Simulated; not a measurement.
# Charge state −1 of Br_i (9-fold void) in SrBr2 (Pnma), part 2 of 2

Aim: the structure, spin and electronic states of Br_i (9-fold void) in SrBr2 (Pnma) with charge −1. The model is a cell of 48 host atoms with 1 Br put in.

Plane-wave PAW DFT, PBEsol; relaxation and single points of a defect supercell at fixed charge in a uniform background.

So far: The structure; Relaxation, PBEsol.

## Step 3: Single point

Level of this step: plane-wave PAW DFT, PBEsol; single point of a charged defect supercell on the structure relaxed with PBEsol.

This run also reports how far each state near the gap is spread.

Input file qm1.point/input.yaml:

```yaml
crystal:
  checkpoint: "../qm1.relax.run"
  host: checkpoint
total_charge: -1
basis:
  ecutwfc: 420
  xc_grid: 2
hamiltonian:
  xc: pbesol
kpoints:
  mp_grid: { grid: [1, 1, 1] }
scf:
  occupations: { method: fermi_dirac, width: 0.01 }
  max_iter: 80
output:
  forces: true
  eigenvalues: true
  charged_corrections:
    epsilon: [3.26, 3.26, 3.29]
    static_epsilon: [6.43, 6.55, 6.35]
    defect_position: [0.560456, 0.60816, 0.297704]
  eigenstates: { localisation: true }
  populations: true
  band_densities: [{ bands: [v1, v1] }, { bands: [c1, c1] }]
  write_density: true
  write_potential: true
  volumetric_format: npy
  elf: true
checkpoint:
  read: "../qm1.relax.run"
  write: "../qm1.point.run"
  compress: false
  write_wavefunctions: false
  write_every: 100000
```

Command:

```sh
dft run input.yaml --threads 4 --pin off --max-ram 6594MiB --backend cpu --events-out ev --progress --plain --runs-dir out
```

Numbers of over 12 decimals in the logs are rounded to 6 here.

Output:

```text
[...]
crystal.checkpoint: the structure is that of <dir>, a `relax` run, at its step 5: its result, under pbesol at a charge of -1 e; 49 atoms read, 0 with a starting moment; crystal.structure_sha256 for this input is
[...]
Crystal: 49 atoms, lattice volume = 1620.549 Å³
Basis set: ecut = 420 eV, 31671 PW (Γ), exchange–correlation on 200×200×200 points (8 copies of the dense FFT grid, shifted against one another)
Bands: 245, of which v1, the nominal top of the filled ones, is band 196 counted from 1 (195 counted from 0)
Symmetry: 1 space group operations
[...]
k-points: 1
[...]
Stability of the state it starts from, as read at its close in the unpolarized treatment: not read negative (Ritz values of 1 − χ₀K, real part plus size of imaginary part, from 1.0 to 2.0, by its mixing steps under no symmetry)
[...]
iter 1 solved again at ethr=2.23e-12 eV; its pass at ethr=3.10e-3 eV (dr2=8.72e-9 eV) is discarded
[...]
SCF iter   2: F=-146276.747945 eV  HF=-146276.747945 eV  |F-HF|=4.98e-9  |Δ(HF+E_count)|=   5.77e-6  Δρ=2.69e-7  dr2=2.44e-9  ethr=2.23e-12  ⟨swp⟩=9.0  Hψ=1625  notcnv=0
SCF 1 converged in 2 iterations: F = -146276.747945 eV  dr2 = 2.44e-9
[...]
SCF converged after 2 iterations
Free energy (F): -146276.747945 eV
[...]
Internal energy: -146276.747945 eV  (E = F + TS)
E sigma→0 (E₀):  -146276.747945 eV
Fermi energy:    5.506582 eV
[...]
--- Forces (eV/Å), atoms counted from 1 ---
  atom   1  Sr     0.00108104    -0.00027964    -0.00047132
  atom   2  Sr    -0.00168936    -0.00011675     0.00040267
  [... 3 atoms left out ...]
  atom   6  Sr     0.00432945     0.00151886     0.00317854
  [... 1 atom left out ...]
  atom   8  Sr     0.00454703    -0.00192122     0.00294211
  [... 3 atoms left out ...]
  atom  12  Sr    -0.00128131     0.00036140    -0.00931201
  [... 5 atoms left out ...]
  atom  18  Br     0.00043159     0.00130332    -0.00191070
  [... 1 atom left out ...]
  atom  20  Br     0.00010663    -0.00176631    -0.00070783
  [... 4 atoms left out ...]
  atom  25  Br    -0.00129425    -0.00038773    -0.00083634
  [... 10 atoms left out ...]
  atom  36  Br     0.00038272     0.00019461    -0.00227474
  [... 9 atoms left out ...]
  atom  46  Br    -0.00139803    -0.00074202     0.00333715
  [... 1 atom left out ...]
  atom  48  Br    -0.00061785     0.00083808     0.00323147
  atom  49  Br    -0.00030521     0.00077181     0.00504326
  max |Σ_I F_I| component: 5.62e-5 eV/Å
[...]
F Makov-Payne    = n/a  (the rows are of the electrons' constant alone; dft place-levels tells what screens the charge)
[...]
--- Band table (eV) ---
[...]
--- Löwdin populations: 49 sites ---
  site symbol       q [e]
     0     Sr      8.4244
     1     Sr      8.4243
  [... 3 atoms left out ...]
     5     Sr      8.4269
  [... 1 atom left out ...]
     7     Sr      8.4269
  [... 3 atoms left out ...]
    11     Sr      8.4187
  [... 5 atoms left out ...]
    17     Br      7.6623
  [... 1 atom left out ...]
    19     Br      7.6623
  [... 4 atoms left out ...]
    24     Br      7.6773
  [... 10 atoms left out ...]
    35     Br      7.6721
  [... 9 atoms left out ...]
    45     Br      7.6719
  [... 1 atom left out ...]
    47     Br      7.6719
    48     Br      7.6696
  spilling = 0.010088 (of n_electrons = 392.000000)
--- Band densities, each state counted as filled ---
  window                                       electrons  max residual (eV)  cut levels
  bands: [v1, v1]                               2.000000             1.4e-9           0
  bands: [c1, c1]                               2.000000             7.2e-5           0
```

Wall time 10 s (4 threads of Arm Neoverse V1, shared host); peak memory 1.7 GiB.

From eigenstates.tsv, first k-point; energies on the run's zero. The participation number counts the atoms that a state is spread over, of 49; bands count from 0.

| spin | band | energy (eV) | occupation | participation | largest share on | share |
| --- | --- | --- | --- | --- | --- | --- |
| both | 190 | 2.842 | 2.00 | 9.2 | Br27 | 0.29 |
| both | 191 | 2.872 | 2.00 | 17.1 | Br30 | 0.11 |
| both | 192 | 2.995 | 2.00 | 22.4 | Br27 | 0.12 |
| both | 193 | 3.540 | 2.00 | 3.6 | Br49 | 0.50 |
| both | 194 | 3.571 | 2.00 | 3.7 | Br49 | 0.46 |
| both | 195 | 3.607 | 2.00 | 3.5 | Br49 | 0.49 |
| both | 196 | 7.405 | 0.00 | 47.8 | Br35 | 0.03 |
| both | 197 | 7.840 | 0.00 | 39.0 | Sr5 | 0.04 |
| both | 198 | 8.058 | 0.00 | 35.8 | Sr4 | 0.06 |
| both | 199 | 8.173 | 0.00 | 19.9 | Sr7 | 0.12 |
| both | 200 | 8.218 | 0.00 | 17.2 | Sr13 | 0.14 |

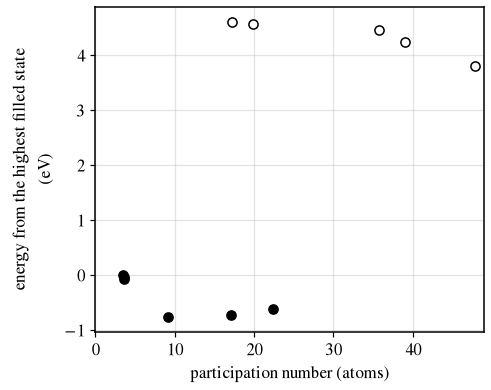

States next to the filling edge at the first k-point: energy against spread. Filled marks are occupied, open marks empty.

Under PBEsol at the zone centre alone, the highest filled state is spread over 3 of 49 atoms, and the lowest empty one, 3.80 eV above it, is spread over 48 of 49 atoms.

Löwdin populations of the atoms near the centre, and their excess over far atoms of the same element, which can also hold differences between inequivalent host sites (the log counts sites from 0):

| atom | distance from the centre (Å) | electrons | excess |
| --- | --- | --- | --- |
| Br49 | 0.17 | 7.670 | -0.006 |
| Sr8 | 2.96 | 8.427 | 0.003 |
| Sr6 | 2.96 | 8.427 | 0.003 |
| Br20 | 3.30 | 7.662 | -0.014 |
| Br18 | 3.30 | 7.662 | -0.014 |
| Br48 | 3.39 | 7.672 | -0.004 |
| Br46 | 3.39 | 7.672 | -0.004 |
| Br25 | 3.41 | 7.677 | 0.001 |

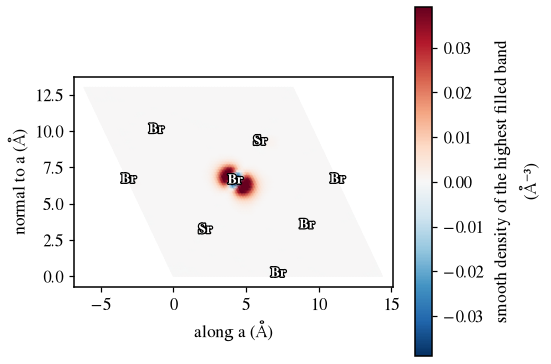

Smooth density of the highest filled band in the ab plane at fractional z = 0.298, through the centre, with atoms of Sr and Br within 0.45 Å of it.

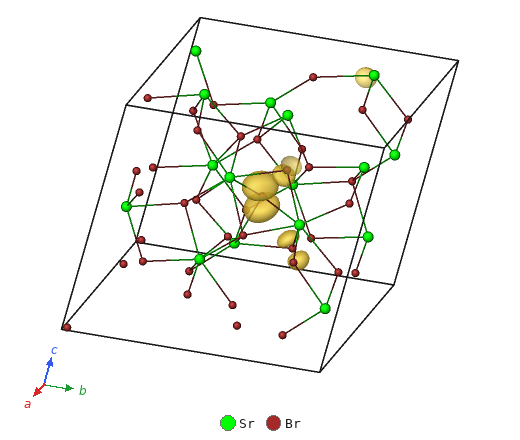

Surfaces of smooth density of the highest filled band = ±0.052 Å⁻³, which hold about 50 % of the integral of its size. The two colours are the two signs. Bonds to atoms that aren't drawn are left out.

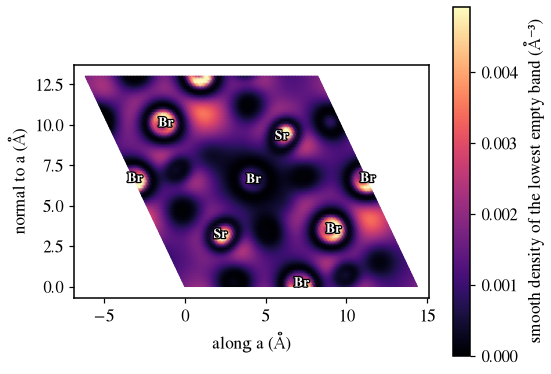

Smooth density of the lowest empty band in the ab plane at fractional z = 0.298, through the centre, with atoms of Sr and Br within 0.45 Å of it.

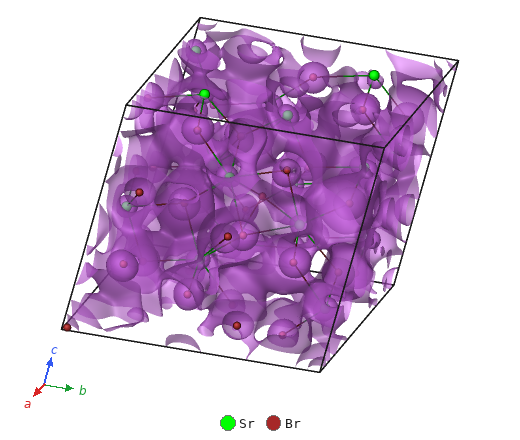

Surface of smooth density of the lowest empty band = 0.0013 Å⁻³, which holds about 70 % of the integral of its size. Bonds to atoms that aren't drawn are left out.

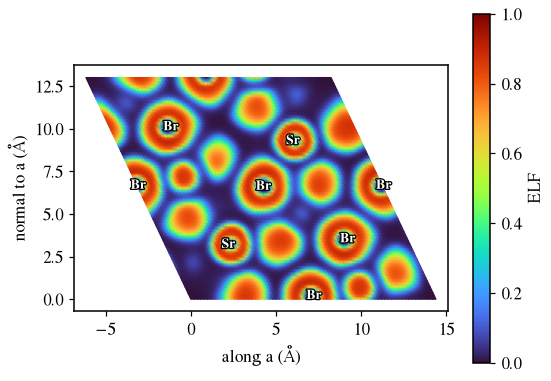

ELF in the ab plane at fractional z = 0.298, through the centre, with atoms of Sr and Br within 0.45 Å of it. It is the smooth field of the valence electrons, not physical close to the nuclei.

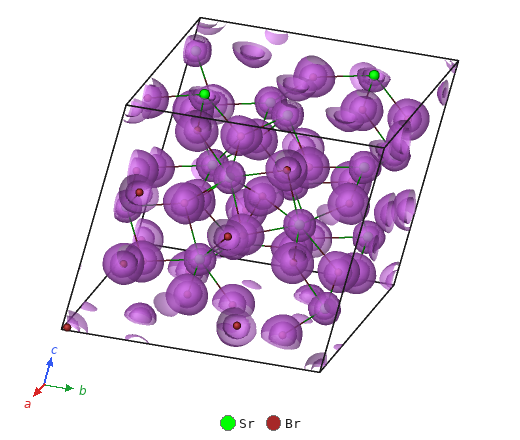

Surface of ELF = 0.83. Bonds to atoms that aren't drawn are left out.

## Step 4: Results

```yaml
charge: −1
total_moment: none, the run has no spin polarisation
energy_gained_in_the_first_finished_relaxation_of_this_state_as_set_up: 1.42 eV, from the start as set up
largest_displacement_from_the_places_given_at_the_start: 0.37 Å
neighbours_of_br49: Sr 2.98, Sr 2.98, Sr 3.26, Br 3.29, Br 3.29, Br 3.41, Br 3.41, Br 3.41, Br 3.43 Å
highest_filled_state_at_the_first_k_point: spread over 3 of 49 atoms
lowest_empty_state_at_the_first_k_point: 3.80 eV above it, spread over 48 of 49 atoms
```

**Reading.** At charge −1 the cell relaxes by 1.42 eV from its start (a figure that depends in part on that start) in its first finished relaxation; after the last one (PBEsol) atoms stand up to 0.37 Å from the places given at the start; at the first k-point the highest filled state is spread over 3 of 49 atoms and the lowest empty one lies 3.80 eV above it. The energy fell by 1.425 eV from the randomly displaced start; against the sites as typed, Sr12 ends farthest off, by 0.37 Å, once the mean shift is taken out. Limits: sampling at the zone centre alone can move energies of charged and open-shell states by tenths of an eV or more in cells of this size; PBEsol makes the gap too small and tends to spread out bound carriers.

[Logs are printed without paths, hosts, clocks, repeated set-up lines and the standing remarks that a program may print on its own settings, such as how far it seeks lower states.]

[Hosts, paths, dates, database ids (printed as entryN), source tags and the programs' standing remarks are cut or masked in the printed files.]

[A defect's name tells the site on which it was built; relaxed atoms can leave that site.]

[For some hosts the program warned that the k-mesh of the response run may be too coarse for force constants and the static dielectric constant; such warnings are not shown here.]
